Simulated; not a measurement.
**ZnSe (F-43m): least direct gap against volume**

The cell of ZnSe (F-43m) is scaled evenly and the response computed anew at each volume, on one mesh.

It takes space group F-43m (No. 216, cubic). The conventional cell has a = 5.668 Å, b = 5.668 Å, c = 5.668 Å, α = 90.00°, β = 90.00°, γ = 90.00°. Se on site c is surrounded by 4 Zn at 2.45 Å. Around Zn on site a lie 4 Se at 2.45 Å.

Method: PBE, independent particles, k-mesh 8×8×8 with interpolation inside its cells, Gaussian parameter 0.1 eV.

Launch of the response step: `dft run input.yaml --threads 4 --pin off --max-ram 8192MiB --backend cpu --events-out ev --progress --plain --runs-dir out`. The series took 37 s in all, on 4 threads of Arm Neoverse V2, on a shared host.

```tsv
V/V₀	V (Å³, primitive cell)	least direct gap (eV)
0.94	42.78	1.541
0.96	43.69	1.454
0.98	44.60	1.369
1.00	45.51	1.288
1.02	46.42	?
1.04	47.33	1.133
1.06	48.24	1.060
```

For small changes the quantity should be close to linear in ln V.

Working, on the rows shown:

| x = ln(V/V₀) | y = least direct gap |
| --- | --- |
| -0.0618754 | 1.541 |
| -0.040822 | 1.454 |
| -0.0202027 | 1.369 |
| 0 | 1.288 |
| 0.0392207 | 1.133 |
| 0.0582689 | 1.06 |

Means: x̄ = -0.0042351, ȳ = 1.3075. Σ(x − x̄)(y − ȳ) = -0.04294, Σ(x − x̄)² = 0.01073. Slope = -0.04294 / 0.01073 = -4.002; intercept = ȳ − slope · x̄ = 1.2906. The line misses the rows shown by at most 0.0028 eV.

What does the fit predict for the withheld row, and how well does it do?

At x = 0.019803 the line gives y = 1.2113 eV. The run gave 1.209 eV, so the interpolation is off by 0.0023 eV, 0.5 % of the range in the table.

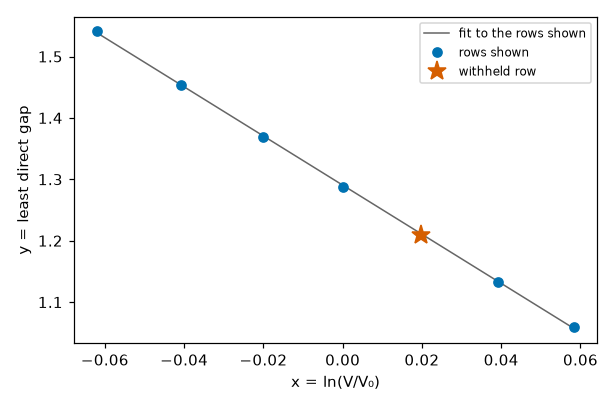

Between the rows on either side of x = 0 the slope is (1.209 − 1.369) / (0.019803 − (-0.020203)) = -3.999. That is a volume deformation potential of -4.0 eV: the least direct gap on this mesh widens by 40 meV for each per cent of compression. PBE gaps are as a rule too small. Spin-orbit coupling is left out.

[Logs are printed without paths, hosts, clocks, repeated set-up lines and the standing remarks that a program may print on its own settings, such as how far it seeks lower states.]
